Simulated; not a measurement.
Sn: single-point calculation

System: Sn (C2/m, 2 atoms in the cell).
Method: DFT PBEsol, scalar-relativistic, plane waves, PAW, no spin polarisation.

The structure derives from a Materials Project entry. It belongs to a series of runs on one base structure; here: mode 5 (133.0 1/cm) frozen in, largest displacement -0.120 A. Figures and captions count atoms from 1; the log counts them from 0 in places.

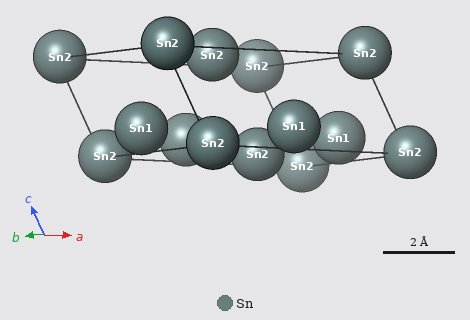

Fig. 1: The input geometry (spheres-only view of the cell 2 times as large as that of the calculation, set on its symmetry axes, seen at an oblique angle; atoms are numbered from 1 in the order of the input). An atom can appear more than once, as a periodic image.

## Results in brief

| quantity | value |
| --- | --- |
| outcome | converged |
| space group (tolerance 0.01 Å) | C2/m (12) |
| electrons treated | 28 |
| free energy | −11899.4489 eV |
| Fermi energy | 10.711 eV |
| gap on the k-point mesh | none (metallic) |
| pressure | 1.34 GPa |
| largest force (length of the vector) | 1.084 eV/Å |
| hardware | 2 threads of Intel Xeon (Sapphire Rapids), 32 GiB of memory available, shared host |
| wall time | 1.9 min (CPU time 3.6 min) |
| peak memory | 2.1 GiB |

## The input
```yaml
crystal:
  lattice:
    - [-2.9099000275, 2.9099000275, 1.5869856508]
    - [2.9099000275, -2.9099000275, 1.5869856508]
    - [2.9099000275, 2.9099000275, -1.5869856508]
  atoms:
    - { symbol: Sn, position: [0.75, 0.2293807349, 0.4793807349] }
    - { symbol: Sn, position: [0.0, 0.0206192651, 0.0206192651] }
basis:
  ecutwfc: 420
kpoints:
  mp_grid: { grid: [22, 22, 22] }
hamiltonian:
  xc: pbesol
scf:
  occupations: { method: gaussian, width: 0.15 }
output:
  forces: true
  stress: true
  eigenvalues: true
  write_density: true
  write_potential: true
  elf: true
  volumetric_format: npy
```

Launched with:
```bash
dft run input.yaml --threads 2 --pin off --max-ram 5120MiB --backend cpu --events-out ev --progress --plain --runs-dir out
```

## The program's output
```
Engine: dft, x86_64-unknown-linux-gnu
Pseudopotentials: kind: paw
Pseudopotential: Sn, paw, valence charge 14, recommended cutoff 420 eV (normal), Sn.paw
Functional definition: PBEsol
  exchange = pbesol_x
  correlation = pbesol_c
Crystal: 2 atoms, lattice volume = 53.751 Å³
Basis set: ecut = 420 eV, 1061 PW (Γ), exchange–correlation on 60×60×60 points (8 copies of the dense FFT grid, shifted against one another)
Bands: 18, of which v1, the nominal top of the filled ones, is band 14 counted from 1 (13 counted from 0)
Symmetry: 4 space group operations
Space group: C2/m (ITA 12), of the structure as read, at distance tolerance 3.8e-5 Å
k-points: 2796 of 10648
Non-local potential: Sn, projectors of the file, l = 0: 2, l = 1: 2, l = 2: 2, l = 3: 2
PAW form: soft (Blöchl's): semilocal exchange-correlation on the pseudo side does not see the compensation charge
PAW frozen core: Sn, regenerated for the run's functional, and the local potential with it (the file was generated under x = pbe(κ = 0.804, μ = 0.2195149727645171), c = pbe(β = 0.06672455060314922))
PAW one-centre angular grid: Sn, 590 points (default); XC on 64 Gauss nodes
Initial density: superposition of atomic densities (neutral atoms: chi_scale 0, normalization atom), corrected by the library's trained network
Initial wavefunctions: pseudopotential atomic-orbital guess
Functional: x = pbesol(κ = 0.804, μ = 0.12345679012345678), c = pbesol(β = 0.046)
SCF iter   1: F=—  HF=-11899.452198 eV  |F-HF|=—  |Δ(HF+E_count)|=         —  Δρ=2.53e-3  dr2=2.38e-3  ethr=1.77e-3  ⟨swp⟩=5.4  Hψ=246465  notcnv=0
preconditioner: auto → Kerker (q_TF=auto, 2.447 Å⁻¹)  [metal: Δε(μ)=0.002 eV  Ē_g=20.217 eV  σ=0.150 eV  W_gap=0.01  n_scr=16 (ndim 8)  ℏωp=26.8 eV  f_vac=0.000  D(μ)=0.92/eV (n_scr^D=4)]
SCF iter   2: F=—  HF=-11899.449269 eV  |F-HF|=—  |Δ(HF+E_count)|=   2.93e-3  Δρ=1.61e-3  dr2=1.02e-3  ethr=8.49e-6  ⟨swp⟩=2.3  Hψ=108075  notcnv=0
SCF iter   3: F=—  HF=-11899.449012 eV  |F-HF|=—  |Δ(HF+E_count)|=   2.56e-4  Δρ=7.59e-4  dr2=1.67e-4  ethr=3.63e-6  ⟨swp⟩=2.0  Hψ=89397  notcnv=0
SCF iter   4: F=—  HF=-11899.448875 eV  |F-HF|=—  |Δ(HF+E_count)|=   1.37e-4  Δρ=2.39e-4  dr2=2.63e-5  ethr=5.95e-7  ⟨swp⟩=2.0  Hψ=89394  notcnv=0
SCF iter   5: F=—  HF=-11899.448867 eV  |F-HF|=—  |Δ(HF+E_count)|=   8.09e-6  Δρ=1.42e-4  dr2=9.02e-6  ethr=9.41e-8  ⟨swp⟩=2.0  Hψ=85195  notcnv=0
SCF iter   6: F=—  HF=-11899.448863 eV  |F-HF|=—  |Δ(HF+E_count)|=   3.71e-6  Δρ=5.71e-5  dr2=1.25e-6  ethr=3.22e-8  ⟨swp⟩=3.0  Hψ=89702  notcnv=0
SCF iter   7: F=—  HF=-11899.448862 eV  |F-HF|=—  |Δ(HF+E_count)|=   6.56e-7  Δρ=2.09e-5  dr2=1.55e-7  ethr=4.46e-9  ⟨swp⟩=2.0  Hψ=78065  notcnv=0
SCF iter   8: F=-11899.448862 eV  HF=-11899.448862 eV  |F-HF|=2.94e-9  |Δ(HF+E_count)|=   9.45e-8  Δρ=2.93e-6  dr2=2.46e-9  ethr=3.57e-10  ⟨swp⟩=9.4  Hψ=340571  notcnv=0
SCF 1 converged in 8 iterations: F = -11899.448862 eV  dr2 = 2.46e-9
  greatest PAW one-centre occupation: 0.991 electrons in one spin orbital (limit 2), on the Sn atom at site 1 (counted from 0), in its partial waves of l = 2
SCF converged after 8 iterations
Free energy (F): -11899.448862 eV
Harris-Foulkes:  -11899.448862 eV  (|F-HF|=2.94e-9)
Internal energy: -11899.438534 eV  (E = F + TS)
E sigma→0 (E₀):  -11899.443698 eV
Entropy (-TS):   -0.010328 eV (-5.164 meV/atom)
Fermi energy:    10.710725 eV
--- Per-component energies (eV) ---
  E_band       = -163.838612
  E_kinetic    = 374.984081
  E_local      = -1708.512105  (includes V_loc(G=0)·N_el)
  E_nonlocal   = -61.060019
  E_hartree    = 1067.147745
  E_xc         = -759.141487
  E_vxc        = -194.660564  (∫ρ·V_xc dr)
  E_paw        = -8129.874260  (= ΣΔE_a)
  E_vpaw       = -708.888148  (= ΣTr[D̂ρ^β])
  E_aug_tail   = -0.000001  (compensation charges beyond the density's cutoff)
  E_ewald      = -2683.552168
  E_core_change = 0.569680  (= ΣΔE_core)
  E_smearing   = -0.010328  (= −TS)
  E_closure    = -0.000000  (closes the sum)
  Σ components = -11899.448862   (vs F -11899.448862, Δ=0.00e0)
--- Forces (eV/Å), atoms counted from 1 ---
  atom   1  Sn     1.06796129     0.00000000    -0.18628576
  atom   2  Sn    -1.06796129     0.00000000     0.18628576
  max |Σ_I F_I| component: 0.00e0 eV/Å
--- Stress (GPa, compression-positive) ---
        4.439186       0.000000      -1.798308
        0.000000      -0.589881      -0.000000
       -1.798307      -0.000000       0.182208
  P = ⅓ Tr σ = 1.3438 GPa (13.438 kbar)
--- Band table (eV; the first three rows and the last of 2796) ---
  k-point 0: bands = ["-10.9213", "-10.8057", "-10.7662", "-10.7523", "-10.5807", "-10.5714", "-10.5706", "-10.5684", "-10.4742", "-10.3471", "-0.5713", "7.1419", "8.6956", "8.7897", "13.4219", "17.1034", "17.1810", "17.5381"]
  k-point 1: bands = ["-10.9199", "-10.8059", "-10.7646", "-10.7532", "-10.5826", "-10.5714", "-10.5700", "-10.5661", "-10.4754", "-10.3486", "-0.5528", "6.9426", "8.7509", "8.9147", "13.5084", "16.9023", "17.0397", "17.5781"]
  k-point 2: bands = ["-10.9157", "-10.8063", "-10.7599", "-10.7558", "-10.5872", "-10.5699", "-10.5682", "-10.5619", "-10.4789", "-10.3531", "-0.4974", "6.4915", "8.8247", "9.2382", "13.7615", "16.4459", "16.7398", "17.5164"]
  k-point 2795: bands = ["-10.8547", "-10.8023", "-10.6530", "-10.6418", "-10.6327", "-10.5999", "-10.5675", "-10.5522", "-10.5396", "-10.5028", "2.8364", "3.1900", "5.8430", "6.0923", "15.7107", "15.7208", "20.1960", "20.4287"]
```

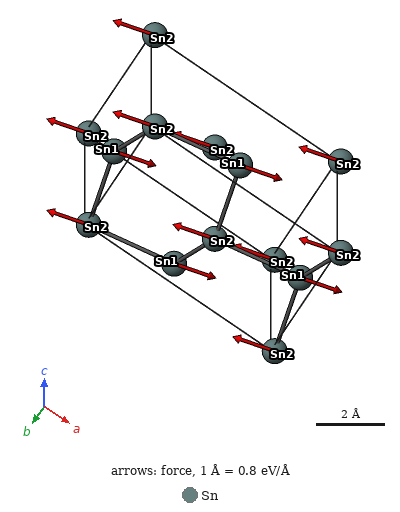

Fig. 2: Forces on the atoms as red arrows (ball-and-stick view of the cell 2 times as large as that of the calculation, set on its symmetry axes, seen at an oblique angle; atoms are numbered from 1 in the order of the input). The largest act on Sn1, Sn2 (1.08 eV/Å). The geometry is not a stationary point of this energy.

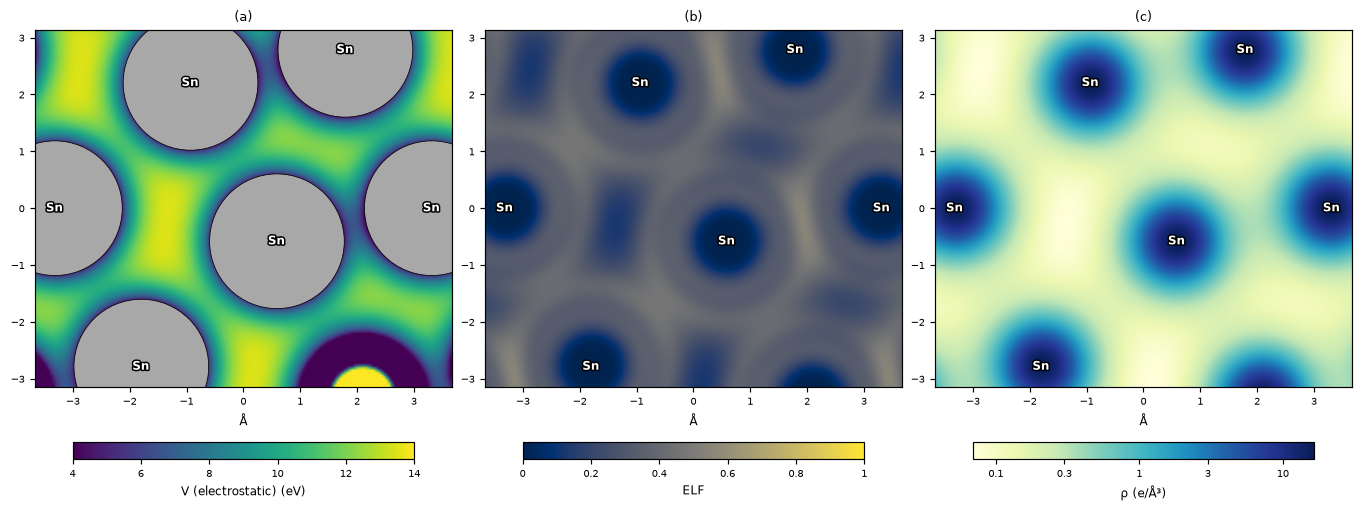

Fig. 3: (a) electrostatic potential (local pseudopotential plus Hartree) felt by an electron; (b) ELF; (c) valence charge density (pseudo) on the (010) plane of the conventional cell. Grey discs, where drawn, cover atomic cores. The section cuts through Sn sites. Sn–Sn (2.79 Å): ρ at the midpoint is about 0.35 e/Å³; the ELF is about 0.55 at the midpoint, as expected for metallic bonding. Away from the nuclei the density in this plane falls to 0.07 e/Å³ at its lowest. Outside the cores the potential energy rises away from the atoms and is highest about 2.0 Å from the nearest atoms; outside the discs it spans about 9 eV, and its zero is arbitrary. The fields are those of the smooth PAW valence density.
